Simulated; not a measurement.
# SnTe (Fm-3m): phonons up a ladder of methods

Wanted: the same phonon run on SnTe (Fm-3m) at several levels of theory.

Method: DFT PBEsol, scalar-relativistic, plane waves, PAW, in the first sound run; inputs show where later runs differ.

The database entry behind the starting cell differs from later determinations by our own check (about 0.3 % short), so it need not match the best structure at ambient conditions.

**1. The starting structure**

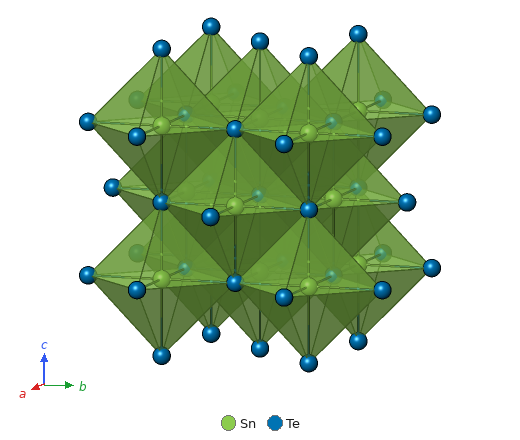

The starting structure, seen slightly off an axis (tin green, tellurium blue). This picture shows the conventional cell, with its axes. Some periodic images of atoms are drawn too.

**2. Relaxation**

The cell and atoms are relaxed, since residual forces and stress would shift the frequencies.

input.yaml

```yaml
crystal:
  lattice:
    - [0.0, 3.15085, 3.15085]
    - [3.15085, 0.0, 3.15085]
    - [3.15085, 3.15085, 0.0]
  atoms:
    - { symbol: Sn, position: [0.0, 0.0, 0.0] }
    - { symbol: Te, position: [0.5, 0.5, 0.5] }
kpoints:
  mp_grid: { grid: [8, 8, 8] }
hamiltonian:
  xc: pbesol
scf:
  occupations: { method: gaussian, width: 0.01 }
output:
  forces: true
  stress: true
  eigenvalues: true
relax:
  adjacent_minimum: "off"
  f_tol: 0.005
  max_steps: 80
  cell: { stress_tol: 0.05 }
```

Started as:

```console
$ dft run input.yaml --threads 4 --pin off --max-ram 16384MiB --backend cpu --events-out ev --progress --plain --runs-dir out
```

Numbers of over 12 decimals in the logs are rounded to 6 here.

Log:

```text
Engine: dft, aarch64-unknown-linux-gnu
Pseudopotentials: kind: paw
Pseudopotential: Sn, paw, valence charge 14, recommended cutoff 420 eV (normal), Sn.paw
Pseudopotential: Te, paw, valence charge 16, recommended cutoff 420 eV (normal), Te.paw
Functional definition: PBEsol
  exchange = pbesol_x
  correlation = pbesol_c
Crystal: 2 atoms, lattice volume = 62.562 Å³
Basis set: ecut = 420 eV, 1243 PW (Γ), exchange–correlation on 60×60×60 points (8 copies of the dense FFT grid, shifted against one another)
Bands: 19, of which v1, the nominal top of the filled ones, is band 15 counted from 1 (14 counted from 0)
Symmetry: 48 space group operations
Space group: Fm-3m (ITA 225), of the structure as read, at distance tolerance 4.0e-5 Å
k-points: 29 of 512
Non-local potential: Sn, projectors of the file, l = 0: 2, l = 1: 2, l = 2: 2, l = 3: 2
Non-local potential: Te, projectors of the file, l = 0: 2, l = 1: 2, l = 2: 2, l = 3: 2
PAW form: soft (Blöchl's): semilocal exchange-correlation on the pseudo side does not see the compensation charge
PAW frozen core: Sn, regenerated for the run's functional, and the local potential with it (the file was generated under x = pbe(κ = 0.804, μ = 0.219515), c = pbe(β = 0.066725))
PAW frozen core: Te, regenerated for the run's functional, and the local potential with it (the file was generated under x = pbe(κ = 0.804, μ = 0.219515), c = pbe(β = 0.066725))
PAW one-centre angular grid: Sn, 590 points (default); XC on 64 Gauss nodes
PAW one-centre angular grid: Te, 590 points (default); XC on 64 Gauss nodes
Initial density: superposition of atomic densities (neutral atoms: chi_scale 0, normalization atom), corrected by the library's trained network
Initial wavefunctions: pseudopotential atomic-orbital guess
Functional: x = pbesol(κ = 0.804, μ = 0.123457), c = pbesol(β = 0.046)
SCF iter   1: F=—  HF=-12851.850830 eV  |F-HF|=—  |Δ(HF+E_count)|=         —  Δρ=2.26e-3  dr2=2.53e-3  ethr=1.77e-3  ⟨swp⟩=6.5  Hψ=2945  notcnv=0
preconditioner: auto → none  [insulator: Δε(μ)=0.150 eV  Ē_g=8.642 eV  σ=0.010 eV  W_gap=1.00  n_scr=14 (ndim 8)  ℏωp=14.8 eV  f_vac=0.009  D(μ)=0.00/eV (n_scr^D=0)  ε∞_Penn≈4.0]
SCF iter   2: F=—  HF=-12851.847739 eV  |F-HF|=—  |Δ(HF+E_count)|=   3.09e-3  Δρ=8.24e-4  dr2=3.41e-4  ethr=8.43e-6  ⟨swp⟩=2.4  Hψ=1202  notcnv=0
SCF iter   3: F=—  HF=-12851.847733 eV  |F-HF|=—  |Δ(HF+E_count)|=   5.66e-6  Δρ=1.82e-4  dr2=1.91e-5  ethr=1.14e-6  ⟨swp⟩=2.0  Hψ=1102  notcnv=0
SCF iter   4: F=—  HF=-12851.847730 eV  |F-HF|=—  |Δ(HF+E_count)|=   3.22e-6  Δρ=1.02e-4  dr2=6.94e-6  ethr=6.36e-8  ⟨swp⟩=2.0  Hψ=986  notcnv=0
SCF iter   5: F=—  HF=-12851.847726 eV  |F-HF|=—  |Δ(HF+E_count)|=   4.35e-6  Δρ=3.49e-5  dr2=7.42e-7  ethr=2.31e-8  ⟨swp⟩=2.0  Hψ=986  notcnv=0
SCF iter   6: F=-12851.847725 eV  HF=-12851.847725 eV  |F-HF|=1.13e-8  |Δ(HF+E_count)|=   5.90e-7  Δρ=3.96e-6  dr2=8.89e-9  ethr=3.33e-10  ⟨swp⟩=6.3  Hψ=2740  notcnv=0
SCF 1 converged in 6 iterations: F = -12851.847725 eV  dr2 = 8.89e-9
  greatest PAW one-centre occupation: 0.998 electrons in one spin orbital (limit 2), on the Te atom at site 1 (counted from 0), in its partial waves of l = 2
relax step   1: F+E_penalty+E_count = -12851.84772531 eV  Δ(F+E_penalty+E_count) = +0.000e0 eV  max|allowed force component| = 1.821e-29 eV/Å  Δτ_max = 0.0000 Å  P = -0.300 GPa  Ω = 62.562 Å³  (6 SCF iters, dr2 threshold 1.00e-7 eV, accepted)
Crystal: 2 atoms, lattice volume = 62.018 Å³
Initial density: handed on by an earlier stage of this run
Initial wavefunctions: those handed on with the density
iter 1 solved again at ethr=5.00e-7 eV; its pass at ethr=3.10e-3 eV (dr2=1.50e-4 eV) is discarded
SCF iter   1: F=—  HF=-12851.848167 eV  |F-HF|=—  |Δ(HF+E_count)|=         —  Δρ=2.30e-4  dr2=6.90e-5  ethr=5.00e-7  ⟨swp⟩=3.0  Hψ=3610  notcnv=0
preconditioner: auto → none  [insulator: Δε(μ)=0.168 eV  Ē_g=8.688 eV  σ=0.010 eV  W_gap=1.00  n_scr=14 (ndim 8)  ℏωp=14.9 eV  f_vac=0.004  D(μ)=0.00/eV (n_scr^D=0)  ε∞_Penn≈3.9]
SCF iter   2: F=—  HF=-12851.848150 eV  |F-HF|=—  |Δ(HF+E_count)|=   1.66e-5  Δρ=1.08e-4  dr2=1.39e-5  ethr=2.30e-7  ⟨swp⟩=1.2  Hψ=558  notcnv=0
iter 3 did not close the SCF: its close was put off for the readings that it lacked (scf_convergence_deferred on its scf_iter line)
SCF iter   3: F=-12851.848148 eV  HF=-12851.848148 eV  |F-HF|=2.56e-8  |Δ(HF+E_count)|=   2.42e-6  Δρ=1.06e-5  dr2=3.28e-8  ethr=4.63e-8  ⟨swp⟩=2.0  Hψ=658  notcnv=0
iter 4 did not close the SCF: its close was put off for the readings that it lacked (scf_convergence_deferred on its scf_iter line)
SCF iter   4: F=-12851.848148 eV  HF=-12851.848148 eV  |F-HF|=1.66e-9  |Δ(HF+E_count)|=   6.05e-8  Δρ=2.56e-6  dr2=1.59e-9  ethr=1.09e-10  ⟨swp⟩=2.1  Hψ=908  notcnv=0
iter 5 did not close the SCF: its close was put off for the readings that it lacked (scf_convergence_deferred on its scf_iter line)
SCF iter   5: F=-12851.848148 eV  HF=-12851.848148 eV  |F-HF|=1.36e-10  |Δ(HF+E_count)|=   1.96e-9  Δρ=4.20e-7  dr2=1.58e-10  ethr=5.29e-12  ⟨swp⟩=2.1  Hψ=991  notcnv=0
SCF iter   6: F=-12851.848148 eV  HF=-12851.848148 eV  |F-HF|=3.64e-12  |Δ(HF+E_count)|=  4.91e-11  Δρ=9.04e-8  dr2=2.66e-12  ethr=1.00e-12  ⟨swp⟩=1.0  Hψ=1655  notcnv=0
SCF 2 converged in 6 iterations: F = -12851.848148 eV  dr2 = 2.66e-12
relax step   2: F+E_penalty+E_count = -12851.84814809 eV  Δ(F+E_penalty+E_count) = -4.228e-4 eV  max|allowed force component| = 7.231e-30 eV/Å  Δτ_max = 0.0000 Å  P = +0.114 GPa  Ω = 62.018 Å³  energy of the carried Pulay correction = +1.024e-4 eV  (6 SCF iters, dr2 threshold 2.00e-7 eV, accepted)
Crystal: 2 atoms, lattice volume = 62.167 Å³
iter 1 solved again at ethr=3.62e-8 eV; its pass at ethr=3.10e-3 eV (dr2=1.09e-5 eV) is discarded
SCF iter   1: F=—  HF=-12851.848175 eV  |F-HF|=—  |Δ(HF+E_count)|=         —  Δρ=6.33e-5  dr2=5.27e-6  ethr=3.62e-8  ⟨swp⟩=3.0  Hψ=3555  notcnv=0
preconditioner: auto → none  [insulator: Δε(μ)=0.160 eV  Ē_g=8.677 eV  σ=0.010 eV  W_gap=1.00  n_scr=14 (ndim 8)  ℏωp=14.9 eV  f_vac=0.005  D(μ)=0.00/eV (n_scr^D=0)  ε∞_Penn≈3.9]
SCF iter   2: F=—  HF=-12851.848173 eV  |F-HF|=—  |Δ(HF+E_count)|=   2.41e-6  Δρ=2.98e-5  dr2=1.06e-6  ethr=1.76e-8  ⟨swp⟩=1.2  Hψ=558  notcnv=0
iter 3 did not close the SCF: its close was put off for the readings that it lacked (scf_convergence_deferred on its scf_iter line)
SCF iter   3: F=-12851.848173 eV  HF=-12851.848173 eV  |F-HF|=2.00e-9  |Δ(HF+E_count)|=   1.84e-7  Δρ=2.94e-6  dr2=2.45e-9  ethr=3.53e-9  ⟨swp⟩=2.0  Hψ=668  notcnv=0
iter 4 did not close the SCF: its close was put off for the readings that it lacked (scf_convergence_deferred on its scf_iter line)
SCF iter   4: F=-12851.848173 eV  HF=-12851.848173 eV  |F-HF|=1.31e-10  |Δ(HF+E_count)|=   4.40e-9  Δρ=6.96e-7  dr2=1.16e-10  ethr=8.18e-12  ⟨swp⟩=2.1  Hψ=916  notcnv=0
iter 5 did not close the SCF: its close was put off for the readings that it lacked (scf_convergence_deferred on its scf_iter line)
SCF iter   5: F=-12851.848173 eV  HF=-12851.848173 eV  |F-HF|=5.46e-12  |Δ(HF+E_count)|=  1.47e-10  Δρ=1.04e-7  dr2=1.11e-11  ethr=1.00e-12  ⟨swp⟩=2.5  Hψ=857  notcnv=0
SCF iter   6: F=-12851.848173 eV  HF=-12851.848173 eV  |F-HF|=3.64e-12  |Δ(HF+E_count)|=  1.82e-12  Δρ=2.11e-8  dr2=1.39e-13  ethr=1.00e-12  ⟨swp⟩=1.3  Hψ=1233  notcnv=0
SCF 3 converged in 6 iterations: F = -12851.848173 eV  dr2 = 1.39e-13
relax step   3: F+E_penalty+E_count = -12851.84817260 eV  Δ(F+E_penalty+E_count) = -2.451e-5 eV  max|allowed force component| = 7.691e-30 eV/Å  Δτ_max = 0.0000 Å  P = -0.001 GPa  Ω = 62.167 Å³  energy of the carried Pulay correction = +7.420e-5 eV  (6 SCF iters, dr2 threshold 3.27e-8 eV, accepted)
Initial wavefunctions: pseudopotential atomic-orbital guess (no wavefunctions were taken with the density)
iter 1 solved again at ethr=1.41e-7 eV; its pass at ethr=3.10e-3 eV (dr2=4.23e-5 eV) is discarded
SCF iter   1: F=—  HF=-12851.848084 eV  |F-HF|=—  |Δ(HF+E_count)|=         —  Δρ=7.32e-6  dr2=4.90e-9  ethr=1.41e-7  ⟨swp⟩=3.3  Hψ=4482  notcnv=0
eigensolver tolerance schedule: the retry pair's looser diagonalisation over-reported the residual by 8640.37 of it (diagonalisation noise at 0.65 of the residual, at the tolerance the schedule requests for it); recorded, not acted on — ethr = c·dr2/N_el stays at c = 1.0e-1
SCF iter   2: F=—  HF=-12851.848085 eV  |F-HF|=—  |Δ(HF+E_count)|=   1.09e-6  Δρ=3.44e-6  dr2=1.11e-9  ethr=1.63e-11  ⟨swp⟩=3.4  Hψ=1205  notcnv=0
SCF iter   3: F=—  HF=-12851.848085 eV  |F-HF|=—  |Δ(HF+E_count)|=   1.66e-9  Δρ=4.67e-7  dr2=2.85e-11  ethr=3.71e-12  ⟨swp⟩=2.0  Hψ=986  notcnv=0
iter 4 did not close the SCF: its close was put off for the readings that it lacked (scf_convergence_deferred on its scf_iter line)
SCF iter   4: F=-12851.848085 eV  HF=-12851.848085 eV  |F-HF|=1.82e-12  |Δ(HF+E_count)|=  4.18e-11  Δρ=1.03e-7  dr2=2.35e-12  ethr=1.00e-12  ⟨swp⟩=1.0  Hψ=551  notcnv=0
iter 5 did not close the SCF: its close was put off for the readings that it lacked (scf_convergence_deferred on its scf_iter line)
SCF iter   5: F=-12851.848085 eV  HF=-12851.848085 eV  |F-HF|=3.64e-12  |Δ(HF+E_count)|=  3.64e-12  Δρ=1.32e-8  dr2=4.68e-14  ethr=1.00e-12  ⟨swp⟩=1.0  Hψ=551  notcnv=0
iter 6 did not close the SCF: its close was put off for the readings that it lacked (scf_convergence_deferred on its scf_iter line)
SCF iter   6: F=-12851.848085 eV  HF=-12851.848085 eV  |F-HF|=1.82e-12  |Δ(HF+E_count)|=  3.64e-12  Δρ=1.49e-9  dr2=1.92e-15  ethr=1.00e-12  ⟨swp⟩=1.0  Hψ=551  notcnv=0
iter 7 did not close the SCF: its close was put off for the readings that it lacked (scf_convergence_deferred on its scf_iter line)
SCF iter   7: F=-12851.848085 eV  HF=-12851.848085 eV  |F-HF|=3.64e-12  |Δ(HF+E_count)|=  3.64e-12  Δρ=3.44e-10  dr2=2.60e-17  ethr=1.00e-12  ⟨swp⟩=1.0  Hψ=551  notcnv=0
SCF iter   8: F=-12851.848085 eV  HF=-12851.848085 eV  |F-HF|=3.64e-12  |Δ(HF+E_count)|=    0.00e0  Δρ=1.01e-10  dr2=2.06e-18  ethr=1.00e-12  ⟨swp⟩=2.6  Hψ=1536  notcnv=0
SCF 4 converged in 8 iterations: F = -12851.848085 eV  dr2 = 2.06e-18
relax step   4: F+E_penalty+E_count = -12851.84808463 eV  Δ(F+E_penalty+E_count) = +8.797e-5 eV  max|allowed force component| = 1.075e-29 eV/Å  Δτ_max = 0.0000 Å  P = -0.001 GPa  Ω = 62.167 Å³  stress off target by 1.16e-3 GPa  SCF on the basis re-selected at this cell (its energy is not comparable with the rows above)  (8 SCF iters)
basis re-selected at this cell: Δ(F+E_penalty+E_count) = +8.797e-5 eV, ΔP = +0.000 GPa vs the last step (what re-selecting the basis moved, of the pressure what is left beyond the Pulay correction that the steps carried, after the strain that the cell walked since its last selection, with what the two solves' SCF thresholds leave and, on support functions, any second-order correction that the steps lacked; it is no m [...]
SCF converged after 8 iterations
Free energy (F): -12851.848085 eV
Harris-Foulkes:  -12851.848085 eV  (|F-HF|=3.64e-12)
Internal energy: -12851.848085 eV  (E = F + TS)
E sigma→0 (E₀):  -12851.848085 eV
Fermi energy:    9.652369 eV
--- Per-component energies (eV) ---
  E_band       = -354.235849
  E_kinetic    = 366.918510
  E_local      = -2146.816686  (includes V_loc(G=0)·N_el)
  E_nonlocal   = -338.808463
  E_hartree    = 1348.238630
  E_xc         = -503.610171
  E_vxc        = -202.033003  (∫ρ·V_xc dr)
  E_paw        = -8646.754150  (= ΣΔE_a)
  E_vpaw       = -729.973309  (= ΣTr[D̂ρ^β])
  E_aug_tail   = -0.000158  (compensation charges beyond the density's cutoff)
  E_ewald      = -2931.675252
  E_core_change = 0.659655  (= ΣΔE_core)
  E_smearing   = -0.000000  (= −TS)
  E_closure    = 0.000000  (closes the sum)
  Σ components = -12851.848085   (vs F -12851.848085, Δ=0.00e0)
--- Forces (eV/Å), atoms counted from 1 ---
  atom   1  Sn    -0.00000000     0.00000000    -0.00000000
  atom   2  Te     0.00000000    -0.00000000     0.00000000
  max |Σ_I F_I| component: 2.06e-29 eV/Å
--- Stress (GPa, compression-positive) ---
       -0.001165      -0.000000      -0.000000
       -0.000000      -0.001165      -0.000000
       -0.000000       0.000000      -0.001165
  P = ⅓ Tr σ = -0.0012 GPa (-0.012 kbar)
--- Band table (eV; the first three rows and the last of 29) ---
  k-point 0: bands = [... 11 lower, 4.9325, 7.4781, 7.4781, 7.4781, 12.9728, 12.9728, 12.9728, 14.3557]
  k-point 1: bands = [... 11 lower, 4.2148, 7.5006, 7.5006, 7.9779, 12.2902, 12.2902, 12.3106, 14.2667]
  k-point 2: bands = [... 11 lower, 2.9221, 7.5833, 7.5833, 8.6650, 11.1842, 11.1842, 11.2357, 14.6842]
  k-point 28: bands = [... 11 lower, 2.2181, 4.7444, 4.7444, 8.8130, 10.4520, 14.2070, 14.2070, 15.6968]
--- Relaxed structure (3 steps of the walk, 3 accepted, 1 SCFs on fresh bases) ---
  F+E_penalty+E_count = -12851.84808463 eV   max|allowed force component| = 1.075e-29 eV/Å   (the final SCF, on the basis selected at the relaxed cell)
  cell:  # Å, volume = 62.1673 Å³
    - [0, 3.144203, 3.144203]
    - [3.144203, 0, 3.144203]
    - [3.144203, 3.144203, 0]
  atoms:
    - { symbol: Sn, position: [0, 0, 0] }
    - { symbol: Te, position: [0.5, 0.5, 0.5] }
```

Elapsed: 3.2 s, on 4 threads of Arm Neoverse V1, shared host; peak memory 0.38 GiB.

Step by step:

| step | energy less that of the first step (eV) | largest force component (eV/Å) | pressure (GPa) | volume (Å³) |
| --- | --- | --- | --- | --- |
| 1 | 0.0000 | 0.0000 | -0.30 | 62.56 |
| 2 | -0.0004 | 0.0000 | 0.11 | 62.02 |
| 3 | -0.0004 | 0.0000 | 0.00 | 62.17 |
| 4* | -0.0004 | 0.0000 | 0.00 | 62.17 |

Relaxation steps marked * repeat the geometry before them on a plane-wave basis chosen anew for their cell, so energy and pressure can jump there.

The run keeps the 48 symmetry operations that it works with, so distortions that break them were not tested.

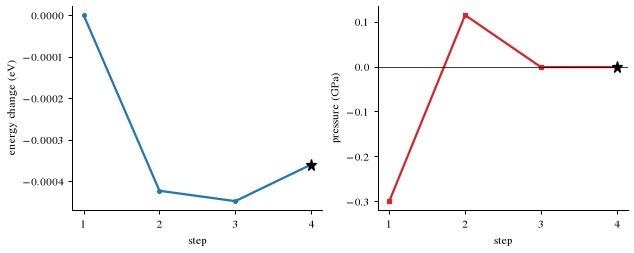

Energy and pressure along the relaxation. Stars mark steps on a basis chosen anew.

| conventional cell, symmetrised | before | after | change |
| --- | --- | --- | --- |
| a (Å) | 6.302 | 6.288 | -0.2 % |
| b (Å) | 6.302 | 6.288 | -0.2 % |
| c (Å) | 6.302 | 6.288 | -0.2 % |
| volume (Å³/atom) | 31.28 | 31.08 | -0.6 % |

Final coordinates:

```cif
data_structure
_symmetry_space_group_name_H-M 'P 1'
_symmetry_Int_Tables_number 1
_cell_length_a 4.4466
_cell_length_b 4.4466
_cell_length_c 4.4466
_cell_angle_alpha 60.000
_cell_angle_beta 60.000
_cell_angle_gamma 60.000
_cell_volume 62.17
loop_
_atom_site_label
_atom_site_type_symbol
_atom_site_fract_x
_atom_site_fract_y
_atom_site_fract_z
_atom_site_occupancy
Sn1 Sn 0.00000 0.00000 0.00000 1
Te2 Te 0.50000 0.50000 0.50000 1
```

Numbers from this step:

```
pressure           : -0.001165 GPa
gap on the k-mesh  : 0.1599 eV
volume per atom    : 31.08 Å³
direct gap on mesh : 0.1599 eV
```

In this step the volume went from 31.28 to 31.08 Å³/atom.

**3. Tight relaxation**

Phonons need a cell at rest on their own settings, so the relaxation is repeated with tight tolerances on forces and stress on the k mesh and occupations of the first response run.

input.yaml, the sections that differ from step 2:

```yaml
crystal:
  lattice:
    - [0.0, 3.1442028973, 3.1442028973]
    - [3.1442028973, 0.0, 3.1442028973]
    - [3.1442028973, 3.1442028973, 0.0]
  atoms:
    - { symbol: Sn, position: [0.0, 0.0, 0.0] }
    - { symbol: Te, position: [0.5, 0.5, 0.5] }
relax:
  adjacent_minimum: "off"
  f_tol: 0.001
  max_steps: 60
  cell: { stress_tol: 0.01 }
# kpoints, hamiltonian, scf, output: as in step 2
```

Log:

```text
[...]
Crystal: 2 atoms, lattice volume = 62.167 Å³
Basis set: ecut = 420 eV, 1243 PW (Γ), exchange–correlation on 60×60×60 points (8 copies of the dense FFT grid, shifted against one another)
Bands: 19, of which v1, the nominal top of the filled ones, is band 15 counted from 1 (14 counted from 0)
Symmetry: 48 space group operations
[...]
k-points: 29 of 512
[...]
k-point 28: bands = [... 11 lower, 2.2181, 4.7444, 4.7444, 8.8130, 10.4520, 14.2070, 14.2070, 15.6968]
--- Relaxed structure (1 steps of the walk, 1 accepted, 1 SCFs on fresh bases) ---
[...]
cell:  # Å, volume = 62.1673 Å³
    - [0.0, 3.1442028973, 3.1442028973]
    - [3.1442028973, 0.0, 3.1442028973]
    - [3.1442028973, 3.1442028973, 0.0]
  atoms:
    - { symbol: Sn, position: [0.0, 0.0, 0.0] }
    - { symbol: Te, position: [0.5, 0.5, 0.5] }
[key lines of the parts left out:]
SCF converged after 9 iterations
Free energy (F): -12851.848085 eV
Fermi energy:    9.652369 eV
P = ⅓ Tr σ = -0.0012 GPa (-0.012 kbar)
```

It took 2.4 s on 4 threads; peak memory 0.38 GiB; 6.8 s of CPU time.

Little changed from the start: no atom moved by 0.005 Å and no cell edge by 0.1 %.

The forces vanish by symmetry and the pressure is -0.001 GPa, within the tolerances set. The cell now holds 31.08 Å³/atom.

**4. Phonons at this level, cutoff 420 eV, spin none**

Phonons at the base level, against which the other rungs are read.

input.yaml: that of step 3 with these lines changed.

```diff
@@ -15,9 +15,4 @@
 output:
-  forces: true
-  stress: true
   eigenvalues: true
-relax:
-  adjacent_minimum: "off"
-  f_tol: 0.001
-  max_steps: 60
-  cell: { stress_tol: 0.01 }
+phonons:
+  method: dfpt
```

Log:

```text
[...]
Crystal: 2 atoms, lattice volume = 62.167 Å³
Basis set: ecut = 420 eV, 1243 PW (Γ), exchange–correlation on 60×60×60 points (8 copies of the dense FFT grid, shifted against one another)
Bands: 19, of which v1, the nominal top of the filled ones, is band 15 counted from 1 (14 counted from 0)
Symmetry: 48 space group operations
k-points: 59 of 512 (irreducible under 8 space group operations, time reversal used)
[...]
SCF iter   1: F=—  HF=-12851.851075 eV  |F-HF|=—  |Δ(HF+E_count)|=         —  Δρ=2.28e-3  dr2=2.48e-3  ethr=1.77e-3  ⟨swp⟩=6.5  Hψ=6034  notcnv=0
[...]
SCF iter   8: F=-12851.848085 eV  HF=-12851.848085 eV  |F-HF|=7.28e-12  |Δ(HF+E_count)|=  1.09e-11  Δρ=1.08e-7  dr2=7.20e-12  ethr=1.00e-12  ⟨swp⟩=6.3  Hψ=4856  notcnv=0
SCF 1 converged in 8 iterations: F = -12851.848085 eV  dr2 = 7.20e-12
[...]
DFPT response loops at Γ: preconditioner auto → Resta (q_TF=auto, 2.416 Å⁻¹)  ε∞=19.4 (no band partly filled); β = 1.00, the filter's whole step (`scf.mixing.beta` (0.50) is not read by the response loops at its default; to damp them type it under 1.00, their step now; it binds the ground state too); Broyden in place of MSR1
SCF converged after 8 iterations
Free energy (F): -12851.848085 eV
[...]
Internal energy: -12851.848085 eV  (E = F + TS)
E sigma→0 (E₀):  -12851.848085 eV
Fermi energy:    9.652368 eV
[...]
--- Band table (eV; the first three rows and the last of 59) ---
  k-point 0: bands = [... 11 lower, 4.9325, 7.4781, 7.4781, 7.4781, 12.9728, 12.9728, 12.9728, 14.3557]
  k-point 1: bands = [... 11 lower, 4.2148, 7.5006, 7.5006, 7.9779, 12.2902, 12.2902, 12.3106, 14.2667]
  k-point 2: bands = [... 11 lower, 2.9221, 7.5833, 7.5833, 8.6650, 11.1842, 11.1842, 11.2357, 14.6842]
  k-point 58: bands = [... 11 lower, 2.2181, 4.7444, 4.7444, 8.8130, 10.4520, 14.2070, 14.2070, 15.6968]
--- Phonons (Γ-DFPT): 2 representative perturbations + reference, on 59 of 512 k-points (Σ response iterations 6) ---
  k mesh reduced under 8 symmetry operations, with k and −k counted as one. Each operation leaves every solved perturbation unchanged. A smaller set is not used because it would not reduce the number of displacements times k-points to solve
  ASR residual: 2.868e-4 → 0.000e0 eV/Å²; symmetrization residual: 8.490e-5 eV/Å²
  ASR residual per site (eV/Å²): 1.71e-4 2.87e-4
  Γ frequencies (cm⁻¹): -22.62 -22.62 -22.62 0.00 0.00 0.00
  non-analytic LO–TO correction: not included (Born effective charges unavailable; polar crystals: no LO–TO splitting at Γ)
```

Elapsed: 6.3 s, on 4 threads; peak memory 0.55 GiB.

This step gave:

| Property | Result |
| --- | --- |
| sum-rule residual before enforcement | 2.87e-4 eV/Å² |
| point group | m-3m |
| highest optical mode at the zone centre (no LO-TO term) | -22.62 cm⁻¹ |
| lowest optical zone-centre mode | -22.62 cm⁻¹ |

Without the LO-TO term. Patterns of degenerate modes are one choice out of their space. Modes at Γ, with each element's share of the kinetic energy (negative means imaginary):

| mode | frequency (cm⁻¹) | symmetry | Sn % | Te % |
| --- | --- | --- | --- | --- |
| 1 | -22.6 | T1u | 52 | 48 |
| 2 | -22.6 | T1u | 52 | 48 |
| 3 | -22.6 | T1u | 52 | 48 |
| 4 | 0.0 | acoustic | 48 | 52 |
| 5 | 0.0 | acoustic | 48 | 52 |
| 6 | 0.0 | acoustic | 48 | 52 |

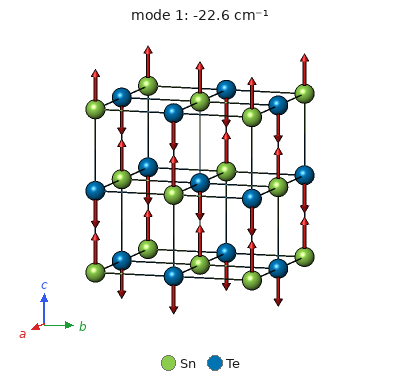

Displacement patterns of mode 1 at Γ; arrows are exaggerated. Some periodic images of atoms are drawn too.

Acoustic zeros apart, the lowest mode solved is imaginary, 22.6i cm⁻¹, so the energy falls along it.

(Continued in part 2 of 3.)

[Logs are printed without paths, hosts, clocks, repeated set-up lines and the standing remarks that a program may print on its own settings, such as how far it seeks lower states.]

[Hosts, paths, dates, database ids (printed as entryN), source tags and the programs' standing remarks are cut or masked in the printed files.]
